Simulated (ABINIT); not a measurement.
## Positron calculation, with input and output: SrAuSi3 (part 1 of 2)

The run: positron calculation of SrAuSi3 (5 atoms in the cell). Method and program: Kohn-Sham DFT of a periodic cell, LDA, JTH PAW LDA v2.0, no spin polarisation (ABINIT 10.8.3).

The structure derives from a Materials Project entry.

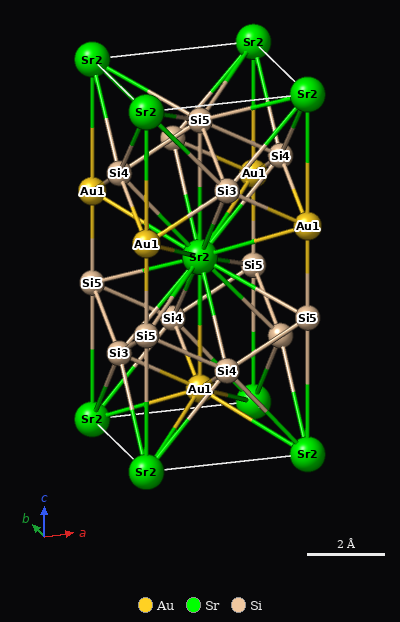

The input geometry (ball-and-stick view of the cell 2 times as large as that of the calculation, set on its symmetry axes, seen at an oblique angle; atoms are numbered from 1 in the order of the input). An atom can appear more than once, as a periodic image.

### Input file
```
# Datasets
ndtset 2

# Pseudopotentials
pp_dirpath "./"
pseudos "Au.LDA_PW-JTH.xml, Sr.LDA_PW-JTH.xml, Si.LDA_PW-JTH.xml"

# Structure
acell 3*1.0
rprim
    -4.1834949699     4.1834949699     9.3633104146
     4.1834949699    -4.1834949699     9.3633104146
     4.1834949699     4.1834949699    -9.3633104146
ntypat 3
znucl 79 38 14
natom 5
typat 1 2 3 3 3
xred
   0.6332358400   0.6332358400            0.0
   0.9990718900   0.9990718900            0.0
   0.7558273400   0.2558273400            1/2
   0.2558273400   0.7558273400            1/2
   0.3785386000   0.3785386000            0.0

# Plane-wave basis
ecut 408.170794 eV
pawecutdg 30.0

# Exchange and correlation
ixc 7

# SCF cycle
nstep 80

# Output
iomode 3
prteig 0
prtebands 0
prtwf 0

# Dataset 1: electrons
kptopt1 1
ngkpt1 6 6 6
nshiftk1 1
shiftk1 0.0 0.0 0.0
nband1 21
occopt1 3
tsmear1 0.05 eV
tolvrs1 1.0e-10
prtden1 1

# Dataset 2: positron in the electrons' density
positron2 1
ixcpositron2 11
getden2 1
kptopt2 0
nkpt2 1
kpt2 0.0 0.0 0.0
nband2 1
occopt2 2
occ2 1.0
posocc2 1.0
toldfe2 1.0e-7
nline2 10
nnsclo2 2
optforces2 0
optstress2 0
prtden2 0
```

Machine: 1 thread of Arm Neoverse V2, 24 GiB of memory available, shared host.

Launch command:
```bash
abinit run.abi > log 2>&1
```

### Log
```
.Version 10.8.3 of ABINIT
 DATASET    1 : space group I4 m m (#107); Bravais tI (body-center tetrag.)
================================================================================
 Values of the parameters that define the memory need for DATASET  1.
     intxc =       0    ionmov =       0      iscf =      17    lmnmax =      18
     lnmax =       6     mgfft =      40  mpssoang =       3    mqgrid =    3001
     natom =       5  nloc_mem =       2    nspden =       1   nspinor =       1
    nsppol =       1      nsym =       8    n1xccc =       1    ntypat =       3
    occopt =       3   xclevel =       1
       mpw =        1836          nfft =       64000          nkpt =          30
 PAW method is used; the additional fine FFT grid is defined by:
   mgfftf=        60    nfftf =    216000
================================================================================
================================================================================

 DATASET    2 : space group I4 m m (#107); Bravais tI (body-center tetrag.)
================================================================================
 Values of the parameters that define the memory need for DATASET  2.
     intxc =       0    ionmov =       0      iscf =      17    lmnmax =      18
     lnmax =       6     mgfft =      40  mpssoang =       3    mqgrid =    3001
     natom =       5  nloc_mem =       2    nspden =       1   nspinor =       1
    nsppol =       1      nsym =       8    n1xccc =       1    ntypat =       3
    occopt =       2   xclevel =       1
       mpw =         925          nfft =       64000          nkpt =           1
 PAW method is used; the additional fine FFT grid is defined by:
   mgfftf=        60    nfftf =    216000
================================================================================
================================================================================

--------------------------------------------------------------------------------
------------- Echo of variables that govern the present computation ------------
--------------------------------------------------------------------------------
 -outvars: echo values of preprocessed input variables --------
            acell      1.0000000000E+00  1.0000000000E+00  1.0000000000E+00 Bohr
              amu      1.96966540E+02  8.76200000E+01  2.80855000E+01
             ecut      1.50000000E+01 Hartree
           getden1          0
           getden2          1
              ixc           7
      ixcpositron1          1
      ixcpositron2         11
           jdtset        1    2
           kptopt1          1
           kptopt2          0
         kptrlatt        6    0    0      0    6    0      0    0    6
          kptrlen1     5.02019396E+01
          kptrlen2     3.00000000E+01
            natom           5
            nband1         21
            nband2          1
           ndtset           2
            ngfft          40      40      40
          ngfftdg          60      60      60
             nkpt1         30
             nkpt2          1
            nline1          4
            nline2         10
           nnsclo1          0
           nnsclo2          2
            nstep          80
             nsym           8
           ntypat           3
           occopt1          3
           occopt2          2
        optforces1          2
        optforces2          0
        optstress1          1
        optstress2          0
        pawecutdg      3.00000000E+01 Hartree
         positron1          0
         positron2          1
           prtden1          1
           prtden2          0
        prtebands           0
           prteig           0
            prtwf           0
            rprim     -4.1834949699E+00  4.1834949699E+00  9.3633104146E+00
                       4.1834949699E+00 -4.1834949699E+00  9.3633104146E+00
                       4.1834949699E+00  4.1834949699E+00 -9.3633104146E+00
           shiftk1     0.00000000E+00  0.00000000E+00  0.00000000E+00
           shiftk2     5.00000000E-01  5.00000000E-01  5.00000000E-01
          spgroup         107
           toldfe1     0.00000000E+00 Hartree
           toldfe2     1.00000000E-07 Hartree
           tolvrs1     1.00000000E-10
           tolvrs2     0.00000000E+00
           tsmear1     1.83746611E-03 Hartree
           tsmear2     1.00000000E-02 Hartree
            typat      1  2  3  3  3
           useylm           1
           xangst      3.9166768867E-16 -2.9437094943E-16  6.2751778200E+00
                       6.1039496713E-17  9.2467981897E-17  9.9005036807E+00
                       0.0000000000E+00  2.2138101985E+00  2.5351724402E+00
                       2.2138101985E+00  0.0000000000E+00  2.5351724402E+00
                      -1.2039236309E-17  7.0201723538E-17  3.7512043329E+00
            xcart      7.4014466396E-16 -5.5628047385E-16  1.1858367471E+01
                       1.1534793165E-16  1.7473916120E-16  1.8709240465E+01
                       0.0000000000E+00  4.1834949699E+00  4.7907815939E+00
                       4.1834949699E+00  0.0000000000E+00  4.7907815939E+00
                      -2.2750859389E-17  1.3266203105E-16  7.0887488314E+00
             xred      6.3323584000E-01  6.3323584000E-01  2.1974950542E-17
                       9.9907189000E-01  9.9907189000E-01  3.4670424482E-17
                       7.5582734000E-01  2.5582734000E-01  5.0000000000E-01
                       2.5582734000E-01  7.5582734000E-01  5.0000000000E-01
                       3.7853860000E-01  3.7853860000E-01  1.3136285863E-17
            znucl       79.00000   38.00000   14.00000

================================================================================

 chkinp: Checking input parameters for consistency, jdtset=   1.

 chkinp: Checking input parameters for consistency, jdtset=   2.

================================================================================
== DATASET  1 ==================================================================

--- !DatasetInfo
iteration_state: {dtset: 1, }
dimensions: {natom: 5, nkpt: 30, mband: 21, nsppol: 1, nspinor: 1, nspden: 1, mpw: 1836, }
cutoff_energies: {ecut:  15.0, pawecutdg:  30.0, }
electrons: {nelect:   3.30000000E+01, charge:   0.00000000E+00, occopt:   3.00000000E+00, tsmear:   1.83746611E-03, }
meta: {optdriver: 0, ionmov: 0, optcell: 0, iscf: 17, paral_kgb: 0, }
...

 Exchange-correlation functional for the present dataset will be:
  LDA: Perdew-Wang 92 LSD fit to Ceperley-Alder data - ixc=7
  J.P.Perdew and Y.Wang, PRB 45, 13244 (1992)

 Real(R)+Recip(G) space primitive vectors, cartesian coordinates (Bohr,Bohr^-1):
 R(1)= -4.1834950  4.1834950  9.3633104  G(1)=  0.0000000  0.1195173  0.0533999
 R(2)=  4.1834950 -4.1834950  9.3633104  G(2)=  0.1195173  0.0000000  0.0533999
 R(3)=  4.1834950  4.1834950 -9.3633104  G(3)=  0.1195173  0.1195173  0.0000000
 Unit cell volume ucvol=  6.5549278E+02 bohr^3
 Angles (23,13,12)=  1.35615862E+02  1.35615862E+02  6.45747808E+01 degrees

 Coarse grid specifications (used for wave-functions):

 getcut: wavevector=  0.0000  0.0000  0.0000  ngfft=  40  40  40
         ecut(hartree)=     15.000   => boxcut(ratio)=   2.07253

 Fine grid specifications (used for densities):

 getcut: wavevector=  0.0000  0.0000  0.0000  ngfft=  60  60  60
         ecut(hartree)=     30.000   => boxcut(ratio)=   2.19818

--- Pseudopotential description ------------------------------------------------
- pspini: atom type   1  psp file is ./Au.LDA_PW-JTH.xml
 Pseudopotential format is: paw10
 basis_size (lnmax)=  6 (lmn_size= 18), orbitals=   0   0   1   1   2   2
 Spheres core radius: rc_sph= 2.50869560
 Shapefunction is SIN type: shapef(r)=[sin(pi*r/rshp)/(pi*r/rshp)]**2
 Radius for shape functions =  2.26305713
 Compensation charge density is not taken into account in XC energy/potential

- pspini: atom type   2  psp file is ./Sr.LDA_PW-JTH.xml
 Pseudopotential format is: paw10
 basis_size (lnmax)=  6 (lmn_size= 18), orbitals=   0   0   1   1   2   2
 Spheres core radius: rc_sph= 2.20669967
 Shapefunction is SIN type: shapef(r)=[sin(pi*r/rshp)/(pi*r/rshp)]**2
 Radius for shape functions =  1.70850426
 Compensation charge density is not taken into account in XC energy/potential

- pspini: atom type   3  psp file is ./Si.LDA_PW-JTH.xml
 Pseudopotential format is: paw10
 basis_size (lnmax)=  4 (lmn_size=  8), orbitals=   0   0   1   1
 Spheres core radius: rc_sph= 1.90944987
 Shapefunction is BESSEL type: shapef(r,l)=aa(1,l)*jl(q(1,l)*r)+aa(2,l)*jl(q(2,l)*r)
 Radius for shape functions =  1.60149249
 Compensation charge density is not taken into account in XC energy/potential

   2.28577705E+03                                ecore*ucvol(ha*bohr**3)
--------------------------------------------------------------------------------

================================================================================

--- !BeginCycle
iteration_state: {dtset: 1, }
solver: {iscf: 17, nstep: 80, nline: 4, wfoptalg: 10, }
tolerances: {tolvrs: 1.00E-10, }
...

     iter   Etot(hartree)      deltaE(h)  residm     nres2
 ETOT  1  -77.536373199552    -7.754E+01 1.347E-01 3.880E+01
 ETOT  2  -77.807497137271    -2.711E-01 2.843E-02 3.785E+01
 ETOT  3  -77.621397371866     1.861E-01 1.383E-02 7.453E+00
 ETOT  4  -77.623620319883    -2.223E-03 4.579E-03 2.695E+00
 ETOT  5  -77.637263519851    -1.364E-02 2.075E-03 4.566E+00
 ETOT  6  -77.636774524779     4.890E-04 3.399E-03 2.065E+00
 ETOT  7  -77.639012188716    -2.238E-03 2.077E-03 2.389E+00
 ETOT  8  -77.636558180573     2.454E-03 2.551E-03 1.183E-01
 ETOT  9  -77.640307011597    -3.749E-03 1.237E-03 1.387E+00
 ETOT 10  -77.638310827960     1.996E-03 8.064E-04 1.040E+00
 ETOT 11  -77.636149137581     2.162E-03 8.805E-04 2.216E-02
 ETOT 12  -77.636909387775    -7.603E-04 2.933E-04 5.120E-02
 ETOT 13  -77.636846725129     6.266E-05 5.334E-04 2.852E-02
 ETOT 14  -77.636831341041     1.538E-05 1.578E-04 1.775E-02
 ETOT 15  -77.636816240146     1.510E-05 2.911E-04 8.844E-03
 ETOT 16  -77.636799901116     1.634E-05 7.852E-05 1.766E-03
 ETOT 17  -77.636806806258    -6.905E-06 1.401E-04 3.109E-05
 ETOT 18  -77.636807003255    -1.970E-07 4.362E-05 2.838E-05
 ETOT 19  -77.636807344343    -3.411E-07 6.376E-05 1.166E-04
 ETOT 20  -77.636807126883     2.175E-07 2.825E-05 4.172E-05
 ETOT 21  -77.636807028513     9.837E-08 2.815E-05 6.288E-07
 ETOT 22  -77.636807088128    -5.962E-08 1.813E-05 6.510E-06
 ETOT 23  -77.636807085413     2.716E-09 1.234E-05 5.006E-06
 ETOT 24  -77.636807081071     4.342E-09 1.158E-05 2.942E-06
 ETOT 25  -77.636807076068     5.003E-09 6.877E-06 3.316E-07
 ETOT 26  -77.636807078176    -2.108E-09 7.376E-06 3.518E-07
 ETOT 27  -77.636807078061     1.145E-10 7.691E-06 5.323E-08
 ETOT 28  -77.636807078162    -1.004E-10 4.688E-06 7.915E-09
 ETOT 29  -77.636807078165    -3.453E-12 7.617E-06 4.136E-10
 ETOT 30  -77.636807078181    -1.569E-11 4.248E-06 1.126E-09
 ETOT 31  -77.636807078181     5.684E-14 7.083E-06 2.633E-10
 ETOT 32  -77.636807078181    -3.979E-13 4.094E-06 3.445E-12

 At SCF step   32       nres2   =  3.45E-12 < tolvrs=  1.00E-10 =>converged.

 Cartesian components of stress tensor (hartree/bohr^3)
  sigma(1 1)=  1.19183133E-04  sigma(3 2)=  0.00000000E+00
  sigma(2 2)=  1.19183133E-04  sigma(3 1)=  0.00000000E+00
  sigma(3 3)=  1.56611772E-04  sigma(2 1)=  0.00000000E+00

--- !ResultsGS
iteration_state: {dtset: 1, }
comment   : Summary of ground state results
lattice_vectors:
- [ -4.1834950,   4.1834950,   9.3633104, ]
- [  4.1834950,  -4.1834950,   9.3633104, ]
- [  4.1834950,   4.1834950,  -9.3633104, ]
lattice_lengths: [  11.07587,   11.07587,   11.07587, ]
lattice_angles: [135.616, 135.616,  64.575, ] # degrees, (23, 13, 12)
lattice_volume:   6.5549278E+02
convergence: {deltae: -3.979E-13, res2:  3.445E-12, residm:  4.094E-06, diffor: null, }
etotal    :  -7.76368071E+01
entropy   :   0.00000000E+00
fermie    :   2.70768420E-01
cartesian_stress_tensor: # hartree/bohr^3
- [  1.19183133E-04,   0.00000000E+00,   0.00000000E+00, ]
- [  0.00000000E+00,   1.19183133E-04,   0.00000000E+00, ]
- [  0.00000000E+00,   0.00000000E+00,   1.56611772E-04, ]
pressure_GPa:  -3.8736E+00
xred      :
- [  6.3324E-01,   6.3324E-01,   2.1975E-17, Au]
- [  9.9907E-01,   9.9907E-01,   3.4670E-17, Sr]
- [  7.5583E-01,   2.5583E-01,   5.0000E-01, Si]
- [  2.5583E-01,   7.5583E-01,   5.0000E-01, Si]
- [  3.7854E-01,   3.7854E-01,   1.3136E-17, Si]
cartesian_forces: # hartree/bohr
- [  1.31404550E-19,   1.34115056E-19,   8.11238600E-04, ]
- [ -4.77739141E-20,  -4.50634087E-20,  -7.96478314E-04, ]
- [ -1.65084599E-20,  -2.73504816E-20,  -9.06125897E-05, ]
- [ -7.01241324E-20,  -4.03085726E-20,  -9.06125897E-05, ]
- [  3.00195627E-21,  -2.13925926E-20,   1.66464894E-04, ]
force_length_stats: {min:   9.06125897E-05, max:   8.11238600E-04, mean:   3.91081398E-04, }
...

 Integrated electronic density in atomic spheres:
 ------------------------------------------------
 Atom  Sphere_radius  Integrated_density
    1        2.50870          9.65521811
    2        2.20670          7.29996363
    3        1.90945          1.49920402
    4        1.90945          1.49920402
    5        1.90945          1.51221957

================================================================================

 ----iterations are completed or convergence reached----
```

Run time: the ABINIT run behind this (5 atoms in its input) took 2 min (wall time) on one thread of Arm Neoverse V2. The machine was shared with other jobs, which can slow a run.
